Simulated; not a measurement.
**What a change does: single-point calculation on Ti$_{2}$AlC**

System: Ti$_{2}$AlC (P1, 8 atoms in the cell).
Method of run A: DFT r2SCAN, scalar-relativistic, plane waves, PAW, no spin polarisation.

The structure derives from a Materials Project entry. Text and figures count atoms from 1; the logs count them from 0 in places.

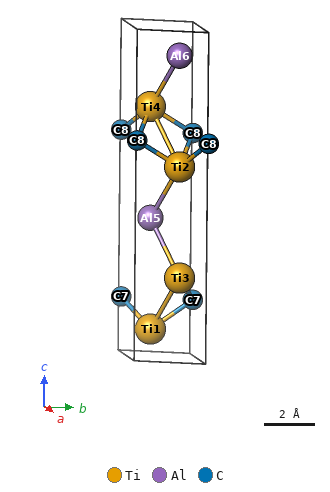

The structure (ball-and-stick view of the cell of the calculation, set on other vectors, seen slightly off an axis; atoms are numbered from 1 in the order of the input). An atom can appear more than once, as a periodic image.

## Input, run A
```yaml
crystal:
  lattice:
    - [-3.0547420313, 0.0, 0.0]
    - [-1.5273710157, -2.6454842012, 0.0]
    - [-0.6109484063, 0.0, 13.7182336234]
  atoms:
    - { symbol: Ti, position: [0.1499920894, 0.3333333333, 0.9167062197] }
    - { symbol: Ti, position: [0.5833254227, 0.6666666667, 0.4167062197] }
    - { symbol: Ti, position: [0.5167079106, 0.6666666667, 0.7497937803] }
    - { symbol: Ti, position: [0.2833745773, 0.3333333333, 0.2497937803] }
    - { symbol: Al, position: [0.2166833333, 0.3333333333, 0.58325] }
    - { symbol: Al, position: [0.6500166667, 0.6666666667, 0.08325] }
    - { symbol: C, position: [-0.16665, 1.0, 0.83325] }
    - { symbol: C, position: [-0.06665, 1.0, 0.33325] }
basis:
  ecutwfc: 500
kpoints:
  mp_grid: { grid: [14, 14, 3] }
hamiltonian:
  xc: r2scan
scf:
  occupations: { method: gaussian, width: 0.15 }
output:
  forces: true
  stress: true
  eigenvalues: true
```

Command:
```bash
dft run input.yaml --threads 2 --pin off --max-ram 5120MiB --backend cpu --events-out ev --progress --plain --runs-dir out
```

Hardware: 2 threads of Intel Xeon @ 2.50GHz (Skylake/Cascade Lake), 32 GiB of memory available, shared host.

## Output, shortened to warnings, some set-up lines, iterations and results (run A)
```
Basis set: ecut = 500 eV, 2861 PW (Γ), exchange–correlation on 96×96×432 points (64 copies of the dense FFT grid, shifted against one another)
Symmetry: 1 space group operations
k-points: 296 of 588 (time reversal used)
Initial density: superposition of atomic densities (neutral atoms: chi_scale 0, normalization atom), corrected by the library's trained network
[...]
SCF iter   1: F=—  HF=-11607.656920 eV  |F-HF|=—  |Δ(HF+E_count)|=         —  Δρ=1.67e-2  dr2=3.91e-1  dr2_τ=3.56e-1  ethr=1.77e-3  ⟨swp⟩=5.6  Hψ=47970  notcnv=0
SCF iter   2: F=—  HF=-11607.766194 eV  |F-HF|=—  |Δ(HF+E_count)|=   1.09e-1  Δρ=4.26e-3  dr2=2.12e-2  dr2_τ=6.18e-3  ethr=6.31e-4  ⟨swp⟩=3.3  Hψ=25016  notcnv=0  defer=582
SCF iter   3: F=—  HF=-11607.769337 eV  |F-HF|=—  |Δ(HF+E_count)|=   3.14e-3  Δρ=2.46e-3  dr2=7.41e-3  dr2_τ=3.55e-4  ethr=3.42e-5  ⟨swp⟩=1.5  Hψ=11273  notcnv=0  defer=582
SCF iter   4: F=—  HF=-11607.771492 eV  |F-HF|=—  |Δ(HF+E_count)|=   2.16e-3  Δρ=9.64e-4  dr2=3.21e-3  dr2_τ=9.20e-5  ethr=1.20e-5  ⟨swp⟩=2.0  Hψ=14573  notcnv=0  defer=582
SCF iter   5: F=—  HF=-11607.771348 eV  |F-HF|=—  |Δ(HF+E_count)|=   1.44e-4  Δρ=3.53e-4  dr2=2.56e-4  dr2_τ=6.37e-6  ethr=5.18e-6  ⟨swp⟩=1.9  Hψ=12147  notcnv=0  defer=582
SCF iter   6: F=—  HF=-11607.771349 eV  |F-HF|=—  |Δ(HF+E_count)|=   6.65e-7  Δρ=1.46e-4  dr2=7.54e-5  dr2_τ=3.61e-6  ethr=4.13e-7  ⟨swp⟩=2.0  Hψ=15433  notcnv=0  defer=582
SCF iter   7: F=—  HF=-11607.771345 eV  |F-HF|=—  |Δ(HF+E_count)|=   3.78e-6  Δρ=8.03e-5  dr2=1.37e-5  dr2_τ=5.02e-7  ethr=1.22e-7  ⟨swp⟩=2.0  Hψ=13570  notcnv=0  defer=582
SCF iter   8: F=—  HF=-11607.771345 eV  |F-HF|=—  |Δ(HF+E_count)|=   1.32e-7  Δρ=3.46e-5  dr2=2.39e-6  dr2_τ=9.81e-8  ethr=2.21e-8  ⟨swp⟩=2.0  Hψ=14676  notcnv=0  defer=582
SCF iter   9: F=—  HF=-11607.771345 eV  |F-HF|=—  |Δ(HF+E_count)|=   2.19e-7  Δρ=2.49e-5  dr2=2.00e-6  dr2_τ=5.22e-8  ethr=3.85e-9  ⟨swp⟩=2.0  Hψ=14373  notcnv=0  defer=582
SCF iter  10: F=-11607.771345 eV  HF=-11607.771345 eV  |F-HF|=2.74e-9  |Δ(HF+E_count)|=   1.15e-7  Δρ=5.02e-6  dr2=3.08e-8  dr2_τ=2.27e-9  ethr=1.61e-10  ⟨swp⟩=10.0  Hψ=46827 …
SCF 1 converged in 10 iterations: F = -11607.771345 eV  dr2 = 3.08e-8
SCF converged after 10 iterations
Free energy (F): -11607.771345 eV
Harris-Foulkes:  -11607.771345 eV  (|F-HF|=2.74e-9)
Internal energy: -11607.742848 eV  (E = F + TS)
E sigma→0 (E₀):  -11607.757097 eV
Entropy (-TS):   -0.028497 eV (-3.562 meV/atom)
Fermi energy:    11.651621 eV
--- Per-component energies (eV) ---
  E_band       = -690.730862
  E_kinetic    = 1319.291514
  E_local      = -5553.944032  (includes V_loc(G=0)·N_el)
  E_nonlocal   = 96.082817
  E_hartree    = 2434.671052
  E_xc         = -544.509327
  E_vxc        = -730.479807  (∫ρ·V_xc dr)
  E_paw        = -5372.527024  (= ΣΔE_a)
  E_vpaw       = -736.821730  (= ΣTr[D̂ρ^β])
  E_aug_tail   = 0.000370  (compensation charges beyond the density's cutoff)
  E_vtau       = 45.794304  (kinetic-family band-sum trace: ∫τ·v_τ [+ j·A + Jᵃ·Aᵃ] dr)
  E_ewald      = -3985.624625
  E_core_change = -1.183592  (= ΣΔE_core)
  E_smearing   = -0.028497  (= −TS)
  E_closure    = -0.000000  (closes the sum)
  Σ components = -11607.771345   (vs F -11607.771345, Δ=0.00e0)
--- Forces (eV/Å), atoms counted from 1 ---
  atom   1  Ti    -0.72253133     0.37455825    -0.51780814
  atom   2  Ti    -0.01298188    -0.00307355     0.01898725
  atom   3  Ti     0.01774824    -0.00587597    -0.00157017
  atom   4  Ti     0.15778412     0.00971946     0.03990438
  atom   5  Al    -0.00035284     0.00120079    -0.00188787
  atom   6  Al     0.66272693    -0.39650536     0.45021436
  atom   7  C     -0.14421009     0.02026497     0.01126293
  atom   8  C      0.04183656    -0.00028726     0.00090666
  max |Σ_I F_I| component: 1.97e-5 eV/Å
--- Stress (GPa, compression-positive) ---
       -0.029493      -0.800868       3.704760
       -0.800868       0.263689      -1.289780
        3.704759      -1.289780       1.791904
  P = ⅓ Tr σ = 0.6754 GPa (6.754 kbar)
```

The input of run B differs as follows (lines with − go, lines with + come):
```diff
-    - [-0.6109484063, 0.0, 13.7182336234]
+    - [-0.9164226094, 0.0, 13.7182336234]
-    - { symbol: Ti, position: [0.1499920894, 0.3333333333, 0.9167062197] }
-    - { symbol: Ti, position: [0.5833254227, 0.6666666667, 0.4167062197] }
-    - { symbol: Ti, position: [0.5167079106, 0.6666666667, 0.7497937803] }
-    - { symbol: Ti, position: [0.2833745773, 0.3333333333, 0.2497937803] }
-    - { symbol: Al, position: [0.2166833333, 0.3333333333, 0.58325] }
-    - { symbol: Al, position: [0.6500166667, 0.6666666667, 0.08325] }
-    - { symbol: C, position: [-0.16665, 1.0, 0.83325] }
-    - { symbol: C, position: [-0.06665, 1.0, 0.33325] }
+    - { symbol: Ti, position: [0.0583214674, 0.3333333333, 0.9167062197] }
+    - { symbol: Ti, position: [0.5416548008, 0.6666666667, 0.4167062197] }
+    - { symbol: Ti, position: [0.4417285326, 0.6666666667, 0.7497937803] }
+    - { symbol: Ti, position: [0.2583951992, 0.3333333333, 0.2497937803] }
+    - { symbol: Al, position: [0.1583583333, 0.3333333333, 0.58325] }
+    - { symbol: Al, position: [0.6416916667, 0.6666666667, 0.08325] }
+    - { symbol: C, position: [-0.249975, 1.0, 0.83325] }
+    - { symbol: C, position: [-0.099975, 1.0, 0.33325] }
```

Predict how the results change.

With the same functional and potentials, run B lies 35.9 meV per atom higher. The pressure goes from 0.68 to 1.30 GPa. The largest force goes from 0.965 to 1.515 eV/Å. The number of SCF iterations is the same.

## Output, shortened to warnings, some set-up lines, iterations and results (run B)
```
Basis set: ecut = 500 eV, 2861 PW (Γ), exchange–correlation on 96×96×432 points (64 copies of the dense FFT grid, shifted against one another)
Symmetry: 1 space group operations
k-points: 296 of 588 (time reversal used)
Initial density: superposition of atomic densities (neutral atoms: chi_scale 0, normalization atom), corrected by the library's trained network
[...]
SCF iter   1: F=—  HF=-11607.369052 eV  |F-HF|=—  |Δ(HF+E_count)|=         —  Δρ=1.68e-2  dr2=4.17e-1  dr2_τ=3.56e-1  ethr=1.77e-3  ⟨swp⟩=5.5  Hψ=47994  notcnv=0
SCF iter   2: F=—  HF=-11607.478939 eV  |F-HF|=—  |Δ(HF+E_count)|=   1.10e-1  Δρ=4.39e-3  dr2=2.50e-2  dr2_τ=6.36e-3  ethr=6.72e-4  ⟨swp⟩=3.3  Hψ=24999  notcnv=0  defer=568
SCF iter   3: F=—  HF=-11607.481997 eV  |F-HF|=—  |Δ(HF+E_count)|=   3.06e-3  Δρ=2.54e-3  dr2=9.45e-3  dr2_τ=3.87e-4  ethr=4.04e-5  ⟨swp⟩=1.5  Hψ=11264  notcnv=0  defer=568
SCF iter   4: F=—  HF=-11607.484408 eV  |F-HF|=—  |Δ(HF+E_count)|=   2.41e-3  Δρ=1.68e-3  dr2=1.01e-2  dr2_τ=2.89e-4  ethr=1.52e-5  ⟨swp⟩=2.0  Hψ=14591  notcnv=0  defer=568
SCF iter   5: F=—  HF=-11607.483908 eV  |F-HF|=—  |Δ(HF+E_count)|=   5.01e-4  Δρ=3.81e-4  dr2=3.02e-4  dr2_τ=6.54e-6  ethr=1.52e-5  ⟨swp⟩=1.9  Hψ=12050  notcnv=0  defer=568
SCF iter   6: F=—  HF=-11607.483915 eV  |F-HF|=—  |Δ(HF+E_count)|=   7.61e-6  Δρ=1.91e-4  dr2=1.26e-4  dr2_τ=4.95e-6  ethr=4.87e-7  ⟨swp⟩=2.0  Hψ=15465  notcnv=0  defer=568
SCF iter   7: F=—  HF=-11607.483909 eV  |F-HF|=—  |Δ(HF+E_count)|=   6.49e-6  Δρ=9.04e-5  dr2=1.50e-5  dr2_τ=6.59e-7  ethr=2.03e-7  ⟨swp⟩=2.0  Hψ=12722  notcnv=0  defer=568
SCF iter   8: F=—  HF=-11607.483910 eV  |F-HF|=—  |Δ(HF+E_count)|=   1.63e-6  Δρ=4.02e-5  dr2=3.93e-6  dr2_τ=1.76e-7  ethr=2.42e-8  ⟨swp⟩=2.0  Hψ=15718  notcnv=0  defer=568
SCF iter   9: F=—  HF=-11607.483911 eV  |F-HF|=—  |Δ(HF+E_count)|=   1.73e-7  Δρ=2.76e-5  dr2=2.63e-6  dr2_τ=7.80e-8  ethr=6.34e-9  ⟨swp⟩=2.0  Hψ=14033  notcnv=0  defer=568
SCF iter  10: F=-11607.483910 eV  HF=-11607.483910 eV  |F-HF|=1.35e-8  |Δ(HF+E_count)|=   1.36e-7  Δρ=5.38e-6  dr2=5.22e-8  dr2_τ=2.25e-9  ethr=1.61e-10  ⟨swp⟩=10.2  Hψ=47744 …
SCF 1 converged in 10 iterations: F = -11607.483910 eV  dr2 = 5.22e-8
SCF converged after 10 iterations
Free energy (F): -11607.483910 eV
Harris-Foulkes:  -11607.483910 eV  (|F-HF|=1.35e-8)
Internal energy: -11607.451191 eV  (E = F + TS)
E sigma→0 (E₀):  -11607.467551 eV
Entropy (-TS):   -0.032720 eV (-4.090 meV/atom)
Fermi energy:    11.680291 eV
--- Per-component energies (eV) ---
  E_band       = -690.053003
  E_kinetic    = 1319.825879
  E_local      = -5556.605974  (includes V_loc(G=0)·N_el)
  E_nonlocal   = 96.462597
  E_hartree    = 2436.062763
  E_xc         = -544.545417
  E_vxc        = -730.568538  (∫ρ·V_xc dr)
  E_paw        = -5372.726475  (= ΣΔE_a)
  E_vpaw       = -737.121016  (= ΣTr[D̂ρ^β])
  E_aug_tail   = 0.000372  (compensation charges beyond the density's cutoff)
  E_vtau       = 45.826791  (kinetic-family band-sum trace: ∫τ·v_τ [+ j·A + Jᵃ·Aᵃ] dr)
  E_ewald      = -3984.741345
  E_core_change = -1.183592  (= ΣΔE_core)
  E_smearing   = -0.032720  (= −TS)
  E_closure    = -0.000000  (closes the sum)
  Σ components = -11607.483910   (vs F -11607.483910, Δ=0.00e0)
--- Forces (eV/Å), atoms counted from 1 ---
  atom   1  Ti    -0.82336491     0.74063000    -1.03331089
  atom   2  Ti    -0.01867027    -0.00793242     0.02378826
  atom   3  Ti     0.01987050    -0.01243530     0.01343510
  atom   4  Ti     0.20038679     0.01314252     0.10449284
  atom   5  Al     0.00026665     0.00283409    -0.00705740
  atom   6  Al     0.73710044    -0.78111433     0.88176708
  atom   7  C     -0.16698764     0.04683246     0.01531352
  atom   8  C      0.05138464    -0.00196597     0.00156650
  max |Σ_I F_I| component: 1.38e-5 eV/Å
--- Stress (GPa, compression-positive) ---
       -0.229100      -0.914635       4.309032
       -0.914635       0.583836      -2.619892
        4.309031      -2.619891       3.545154
  P = ⅓ Tr σ = 1.3000 GPa (13.000 kbar)
```

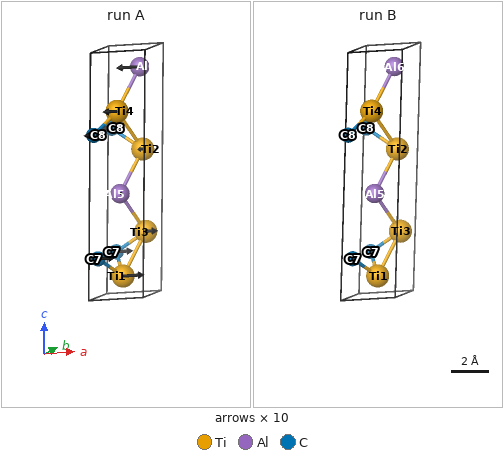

The two input geometries at one scale (ball-and-stick view of the cell of the calculation, set on other vectors, seen slightly off an axis). The black arrows on the first give the shifts of the atoms relative to the cell, with their mean removed, magnified 10 times. Al6 moves most relative to the cell: 0.13 Å. By element the largest moves are Al 0.13 Å, Ti 0.12 Å, C 0.10 Å. (The mean shift of all atoms is removed.) The drawn cell changes at constant volume: a = b stay at 3.055 Å, c 13.732 → 13.749 Å (+0.1 %), α 88.7° → 88.1°, β 87.4° → 86.2°. Among the contacts that change: Ti1–Al6 2.615 → 2.524 Å.

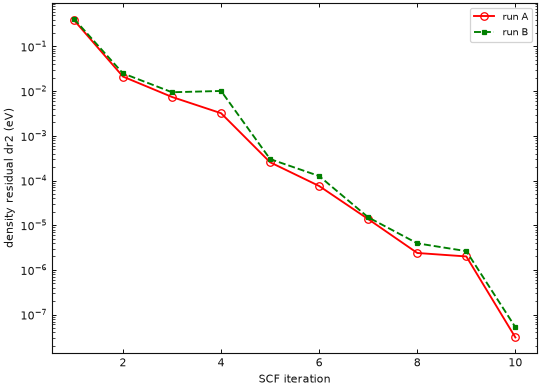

Convergence of the two runs: density residual dr2 against the SCF iteration. Run A takes 10 iterations in all, and run B takes 10.

## The two runs side by side

| quantity | run A | run B |
| --- | --- | --- |
| outcome | converged | converged |
| free energy per atom (eV) | −1450.9714 | −1450.9355 |
| energy per atom, smearing taken to zero (eV) | −1450.9696 | −1450.9334 |
| gap on the mesh (eV) | 0.00 | 0.00 |
| pressure (GPa) | 0.68 | 1.30 |
| largest force (eV/Å) | 0.965 | 1.515 |
| SCF iterations | 10 | 10 |
| irreducible k-points | 296 | 296 |
| plane waves at Γ | 2861 | 2861 |
| wall time (shared host) | 1.9 min | 1.9 min |
